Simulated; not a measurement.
## BeTe (F-43m): band gap by G0W0 on HSE06

How far does one-shot GW move the HSE06 gap of BeTe (F-43m)?

Program: the unnamed code. Level of theory: HSE06, then G0W0 on it, plane waves, PAW. Results are calculated unless marked as measured.

**Experimental background.**

- Gap 2.8 eV: absolute (indirect, Gamma to X) gap, second literature value; film (quoted from earlier experiment) (quoted in “The band structure of BeTe - a combined experimental and theoretical study”, 1997, arxiv:cond-mat/9712266).

- Gap 2.7 eV: absolute (indirect, Gamma to X) gap; bulk crystal (quoted from earlier experiment) (quoted in “The band structure of BeTe - a combined experimental and theoretical study”, 1997, arxiv:cond-mat/9712266).

## 1. Starting point

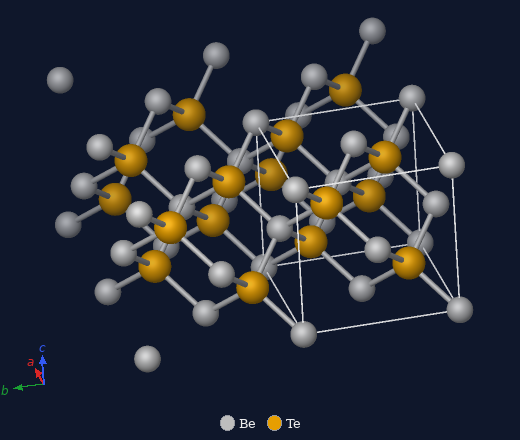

Start, viewed from a free direction; beryllium light grey, tellurium orange. 2×2×1 cells are drawn. This picture shows the conventional cell, with its axes. Bonds to atoms that aren't drawn are left out. Some periodic images of atoms are drawn too.

The cell and positions are those that the Materials Project relaxed with its own functionals (PBE, PBE+U or r2SCAN), kept fixed. Spin-orbit coupling is left out unless a step names it.

The logs state that the PAW files were generated under PBE.

## 2. HSE06 levels on the mesh and at listed points

HSE06 mixes in a quarter of exact exchange at short range.

This step: DFT, HSE06, plane waves, PAW; PAW set soft_1.

input.yaml

```yaml
crystal:
  lattice:
    - [0.0, 2.8314587876, 2.8314587876]
    - [2.8314587876, 0.0, 2.8314587876]
    - [2.8314587876, 2.8314587876, 0.0]
  atoms:
    - { symbol: Be, position: [0.0, 0.0, 0.0] }
    - { symbol: Te, position: [0.75, 0.75, 0.75] }
kpoints:
  mp_grid: { grid: [4, 4, 4] }
  band_path:
    path:
      - [0.0, 0.0, 0.0]
      - [-0.5, -0.5, 0.0]
      - [-0.375, -0.375, 0.25]
      - [-0.375, 0.0, 0.375]
      - [0.0, 0.0, 0.5]
      - [-0.5, -0.25, 0.25]
    npoints: 1
hamiltonian:
  xc: hse06
  pseudopotentials: { kind: paw, paw: { folder: soft_1 } }
scf:
  occupations: { method: fixed }
  n_extra_bands: 4
output:
  eigenvalues: true
```

The run is started by

```console
> dft run input.yaml --threads 3 --pin off --max-ram 92160MiB --backend cuda --events-out ev --progress --plain --runs-dir out --devices 1 --max-vram 13GiB
```

Numbers of over 12 decimals in the logs are rounded to 6 here.

Log:

```text
scf.n_extra_bands = 4 over 9 filled bands (N_el = 18.0): the run solves 13 bands
GPUs: using 1 of 1 available (devices: 1).
Engine: dft, x86_64-unknown-linux-gnu
Pseudopotentials: kind: paw
Pseudopotential: Be, paw, valence charge 2, recommended cutoff 420 eV (normal), soft_1/Be.paw
Pseudopotential: Te, paw, valence charge 16, recommended cutoff 420 eV (normal), soft_1/Te.paw
Functional definition: HSE06
  parameter a = 0.25
  parameter omega = 0.11/bohr
  exchange = pbe_x - a*pbe_x_sr(omega) + a*exact_x_sr(omega)
  correlation = pbe_c
davidson cushion auto → on  (no smearing: the cushion is to keep the highest requested band from converging to the state above it; pin scf.eigensolver.cushion to override)
device memory: the entry about to start is reckoned to put 0.8 GiB on a device that reports 38.5 GiB free (of which the cap on the GPU budget leaves the run 13.0 GiB)
GPU FFT provider: cuFFT
GPU libraries: cuBLAS 13.8.2, cuFFT 12.4.0, cuSOLVER 12.3.4
Crystal: 2 atoms, lattice volume = 45.401 Å³
Basis set: ecut = 420 eV, 893 PW (Γ)
Bands: 13, of which v1, the nominal top of the filled ones, is band 9 counted from 1 (8 counted from 0)
Symmetry: 24 space group operations
Space group: F-43m (ITA 216), of the structure as read, at distance tolerance 3.6e-5 Å
k-points: 8 of 64 (time reversal used)
Non-local potential: Be, projectors of the file, l = 0: 2, l = 1: 2, l = 2: 1
Non-local potential: Te, projectors of the file, l = 0: 2, l = 1: 2, l = 2: 2, l = 3: 1
PAW form: soft (Blöchl's): semilocal exchange-correlation on the pseudo side does not see the compensation charge
PAW frozen core: Be, regenerated for the run's functional, and the local potential with it (the file was generated under x = pbe(κ = 0.804, μ = 0.219515), c = pbe(β = 0.066725))
PAW frozen core: Te, regenerated for the run's functional, and the local potential with it (the file was generated under x = pbe(κ = 0.804, μ = 0.219515), c = pbe(β = 0.066725))
PAW one-centre angular grid: Be, 110 points (default); XC on 64 Gauss nodes
PAW one-centre angular grid: Te, 590 points (default); XC on 64 Gauss nodes
Initial density: superposition of atomic densities (chi_scale 0.1, normalization cell, long waves kept (reshape's long-wave potential 0.00 eV rms))
Initial wavefunctions: pseudopotential atomic-orbital guess
GPU buffer pool allocated for 19683 grid points (all kernels)
GPU transforms: local potential and band sums: pruned to the plane-wave sphere, on 25×27×27
Functional: x = pbe(κ = 0.804, μ = 0.219515), c = pbe(β = 0.066725), warm-up for x = pbe(κ = 0.804, μ = 0.219515) + 0.25 (exact − pbe) at short range (hse, ω = 0.207870 Å⁻¹), c = pbe(β = 0.066725); HSE06 as pw.x's `hse` composes it (authors' and Libxc's form: `xc: wpbeh`)
SCF iter   1: F=—  HF=-7073.569654 eV  |F-HF|=—  |Δ(HF+E_count)|=         —  Δρ=3.13e-2  dr2=5.18e-1  ethr=1.00e-1  ⟨swp⟩=5.9  Hψ=384  notcnv=0
preconditioner: auto → none  [insulator: Δε(μ)=2.011 eV  Ē_g=10.083 eV  n_scr=14 (ndim 8)  ℏωp=15.6 eV  f_vac=0.000]
SCF iter   2: F=—  HF=-7073.464611 eV  |F-HF|=—  |Δ(HF+E_count)|=   1.05e-1  Δρ=1.25e-2  dr2=6.18e-2  ethr=2.88e-3  ⟨swp⟩=3.4  Hψ=278  notcnv=0
iter 3 solved again at ethr=1.89e-5 eV; its pass at ethr=3.44e-4 eV (dr2=3.40e-3 eV) is discarded
SCF iter   3: F=—  HF=-7073.463108 eV  |F-HF|=—  |Δ(HF+E_count)|=   1.50e-3  Δρ=3.11e-3  dr2=3.35e-3  ethr=1.89e-5  ⟨swp⟩=3.1  Hψ=525  notcnv=0
SCF iter   4: F=-7073.462938 eV  HF=-7073.462896 eV  |F-HF|=4.24e-5  |Δ(HF+E_count)|=   2.12e-4  Δρ=8.27e-4  dr2=2.05e-4  ethr=1.86e-5  ⟨swp⟩=3.0  Hψ=285  notcnv=0
SCF 1 stopped early in 4 iterations: F = -7073.462938 eV  dr2 = 2.05e-4
  greatest PAW one-centre occupation: 0.998 electrons in one spin orbital (limit 2), on the Te atom at site 1 (counted from 0), in its partial waves of l = 2
device memory: the entry about to start is reckoned to put 1.5 GiB on a device that reports 39.0 GiB free (of which the cap on the GPU budget leaves the run 13.0 GiB)
GPU FFT provider: cuFFT
GPU libraries: cuBLAS 13.8.2, cuFFT 12.4.0, cuSOLVER 12.3.4
Initial density: handed on by an earlier stage of this run
Initial wavefunctions: those handed on with the density
GPU buffer pool allocated for 19683 grid points (all kernels)
GPU transforms: local potential and band sums: pruned to the plane-wave sphere, on 25×27×27
Functional: x = pbe(κ = 0.804, μ = 0.219515) + 0.25 (exact − pbe) at short range (hse, ω = 0.207870 Å⁻¹), c = pbe(β = 0.066725); HSE06 as pw.x's `hse` composes it (authors' and Libxc's form: `xc: wpbeh`)
Exchange kernel: α = 0.2500, screened, ω = 0.2079 Å⁻¹, Wigner–Seitz truncation, v(0) = 1027.0439 eV·Å³, q-mesh 4×4×4, nearest image of the exchange supercell L = 16.02 Å, pair-density grid 15×15×15, without the augmentation charges, whose exchange is taken in its separable form by FFT convolution over the k-point mesh (sized by the pseudopotential files, 24×24×24 at the most), smooth part of the exact exchange by density-matrix convolution in up to 1.15 GiB of GPU memory as planned if the GPU has room (build and FFT work areas not counted)
Frozen-core exchange: fock
SCF iter   1: F=—  HF=-7078.205596 eV  |F-HF|=—  |Δ(HF+E_count)|=         —  Δρ=3.79e-3  dr2=7.32e-3  ethr=1.14e-5  ⟨swp⟩=5.9  Hψ=488  notcnv=0
preconditioner: auto → none  [insulator: Δε(μ)=2.695 eV  Ē_g=11.537 eV  n_scr=14 (ndim 8)  ℏωp=15.6 eV  f_vac=0.010]
SCF iter   2: F=—  HF=-7078.203542 eV  |F-HF|=—  |Δ(HF+E_count)|=   2.05e-3  Δρ=1.18e-3  dr2=5.08e-4  ethr=1.14e-5  ⟨swp⟩=3.0  Hψ=295  notcnv=0
SCF iter   3: F=—  HF=-7078.205948 eV  |F-HF|=—  |Δ(HF+E_count)|=   2.41e-3  Δρ=3.37e-4  dr2=3.21e-5  ethr=1.68e-6  ⟨swp⟩=4.0  Hψ=332  notcnv=0
SCF iter   4: F=—  HF=-7078.205945 eV  |F-HF|=—  |Δ(HF+E_count)|=   3.06e-6  Δρ=3.07e-5  dr2=2.82e-6  ethr=1.51e-7  ⟨swp⟩=3.0  Hψ=273  notcnv=0
SCF iter   5: F=-7078.205970 eV  HF=-7078.205970 eV  |F-HF|=5.05e-8  |Δ(HF+E_count)|=   2.43e-5  Δρ=3.37e-5  dr2=3.66e-7  ethr=2.23e-9  ⟨swp⟩=4.5  Hψ=410  notcnv=0
SCF 2 stopped early in 5 iterations: F = -7078.205970 eV  dr2 = 3.66e-7
hybrid outer 1: dexx = +2.607e-3 eV, tail = 1.06e-5 eV
GPU FFT provider: cuFFT
GPU libraries: cuBLAS 13.8.2, cuFFT 12.4.0, cuSOLVER 12.3.4
GPU buffer pool allocated for 19683 grid points (all kernels)
GPU transforms: local potential and band sums: pruned to the plane-wave sphere, on 25×27×27
Exchange kernel: α = 0.2500, screened, ω = 0.2079 Å⁻¹, Wigner–Seitz truncation, v(0) = 1027.0439 eV·Å³, q-mesh 4×4×4, nearest image of the exchange supercell L = 16.02 Å, pair-density grid 15×15×15, without the augmentation charges, whose exchange is taken in its separable form by FFT convolution over the k-point mesh (sized by the pseudopotential files, 24×24×24 at the most), smooth part of the exact exchange by density-matrix convolution in up to 1.15 GiB of GPU memory as planned if the GPU has room (build and FFT work areas not counted)
Frozen-core exchange: fock
SCF iter   1: F=—  HF=-7078.205964 eV  |F-HF|=—  |Δ(HF+E_count)|=         —  Δρ=2.31e-5  dr2=3.12e-7  ethr=2.95e-7  ⟨swp⟩=2.9  Hψ=259  notcnv=0
preconditioner: auto → none  [insulator: Δε(μ)=2.715 eV  Ē_g=11.528 eV  n_scr=14 (ndim 8)  ℏωp=15.6 eV  f_vac=0.014]
SCF iter   2: F=-7078.205964 eV  HF=-7078.205964 eV  |F-HF|=7.61e-9  |Δ(HF+E_count)|=   6.17e-9  Δρ=1.06e-5  dr2=3.49e-8  ethr=1.35e-9  ⟨swp⟩=4.0  Hψ=339  notcnv=0
SCF 3 converged in 2 iterations: F = -7078.205964 eV  dr2 = 3.49e-8
hybrid outer 2: dexx = +9.988e-8 eV, tail = 8.34e-8 eV, Δε = 1.28e-3 eV (about 2.11e-4 eV left of the loop's levels)
device memory: the entry about to start is reckoned to put 0.3 GiB on a device that reports 45.1 GiB free (of which the cap on the GPU budget leaves the run 13.0 GiB)
NSCF: frozen V_eff on 6 k-points
hybrid SCF converged: 2 outer / 7 inner (+4 warm-up), last move |dexx| = 9.99e-8 eV, tail = 8.34e-8 eV
Stability not checked: this state was not tested for a lower state beside it, because the functional holds exact exchange (a hybrid, or Hartree-Fock), whose exchange loop this test does not read (fock_operator; see scf.lower_state_search)
Free energy (F): -7078.205964 eV
Frozen-core exchange: fock
Harris-Foulkes:  -7078.205964 eV  (|F-HF|=7.61e-9)
Internal energy: -7078.205964 eV  (E = F + TS)
E sigma→0 (E₀):  -7078.205964 eV
Fermi energy:    6.726682 eV
--- Per-component energies (eV) ---
  E_band       = -305.740526
  E_kinetic    = 191.507918
  E_local      = -1750.931028  (includes V_loc(G=0)·N_el)
  E_nonlocal   = 69.971044
  E_hartree    = 872.409884
  E_xc         = -114.286135
  E_vxc        = -97.614808  (∫ρ·V_xc dr)
  E_exx        = -47.943719  (= α·E_x^exact, valence–valence)
  E_paw        = -4717.903535  (= ΣΔE_a)
  E_vpaw       = -367.601932  (= ΣTr[D̂ρ^β])
  E_aug_tail   = 0.000087  (compensation charges beyond the density's cutoff)
  E_ewald      = -1580.841214
  E_core_change = -0.189266  (= ΣΔE_core)
  E_smearing   = -0.000000  (= −TS)
  E_closure    = -0.000000  (closes the sum)
  Σ components = -7078.205964   (vs F -7078.205964, Δ=0.00e0)
--- Band table (eV; the first three rows and the last of 8) ---
  k-point 0: bands = [... 5 lower, -6.6285, 6.7267, 6.7267, 6.7267, 11.2178, 11.2178, 11.2178, 11.4080]
  k-point 1: bands = [... 5 lower, -6.0180, 3.2029, 6.0303, 6.0303, 10.8683, 12.1289, 12.1289, 14.7702]
  k-point 2: bands = [... 5 lower, -5.1443, 0.7537, 5.5354, 5.5354, 10.6007, 12.2208, 12.2208, 15.5481]
  k-point 7: bands = [... 5 lower, -4.5613, 1.7427, 2.8225, 3.3640, 12.8154, 13.2181, 13.3230, 13.8757]
```

The job ended after 17 s (1 × NVIDIA H100 80GB HBM3 (shared by 6 runs) with 3 threads of AMD EPYC 7R13 (Zen 3), shared host; peak memory 1 GiB).

This step gave:

```
gap                     : 2.715 eV
valence top at          : Γ
conduction bottom at    : X
least direct gap        : 4.491 eV
exact-exchange fraction : 0.25
```

Over mesh and listed points the gap is 2.715 eV, from k = Γ to k = (-0.500, -0.500, 0.000). The least direct gap found is 4.491 eV, at k = Γ.

(Continued in part 2 of 2.)

[Paths, hosts, dates, memory and timing lines, banners, echoed tables and standing remarks are left out of the program output.]

[Logs are printed without paths, hosts, clocks, repeated set-up lines and the standing remarks that a program may print on its own settings, such as how far it seeks lower states.]

[Runs of the session that timed out or met a known fault of the program may be left out.]

[Cells called generated may have been cut or substituted from an entry of the Crystallography Open Database or the Materials Project.]

[Hosts, paths, dates, database ids (printed as entryN), source tags and the programs' standing remarks are cut or masked in the printed files.]

[Where an RPA ε∞ is given, it is that of the G0W0 mesh and is not shown converged in it. Names of k-points follow the symmetry that the program found, which can be lower than the space group named. Band edges on a path are those of the sampled points; other points can move an edge, and change direct to indirect where valleys lie close.]

[Hybrid gaps are those of their k-mesh and are not shown converged in it.]
